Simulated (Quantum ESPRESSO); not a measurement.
# Infrared lines of InP

InP in the cubic space group F4̄3m, with a = 5.823 Å. Zone-centre modes computed with LDA in Quantum ESPRESSO (a plane-wave cutoff of 1048 eV and 12 × 12 × 12 k-points), at the computed lattice constants. Each line is drawn with a width of 8 cm⁻¹, chosen for the plot; the lines are those of transverse modes, and the longitudinal ones of polar modes lie higher.

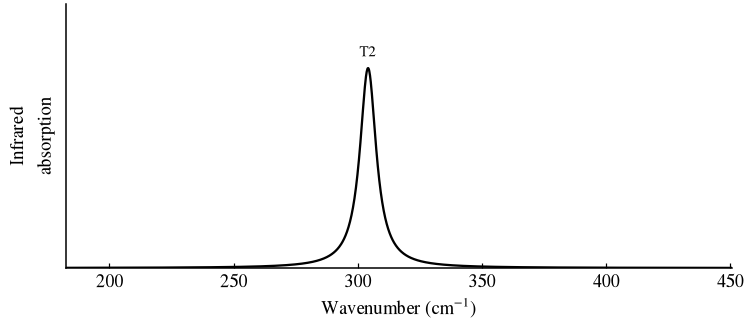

With two atoms in the primitive cell there are 3 optical modes. The two transverse ones lie at 304.2 cm⁻¹; the longitudinal one is lifted by its electric field.

Measured cost of this study's runs, whether or not they are used above (LDA, InP, 2 atoms, k-mesh 12×12×12, cutoff 77 Ry), on shared hosts:

| program | run | hardware | wall time |
| --- | --- | --- | --- |
| Quantum ESPRESSO's pw.x | SCF | 8 MPI ranks of Arm Neoverse V1 | 10 s |
| Quantum ESPRESSO's ph.x | phonons by linear response | 8 MPI ranks of Arm Neoverse V1 | 3.8 min |
| Quantum ESPRESSO's dynmat.x | zone-centre modes, IR and Raman | 1 thread of Arm Neoverse V1 | 0.45 s |

Each time is that of one step. Some steps read the files of earlier runs, which need not all be listed here.

[This study's Quantum ESPRESSO runs used version 7.5.]
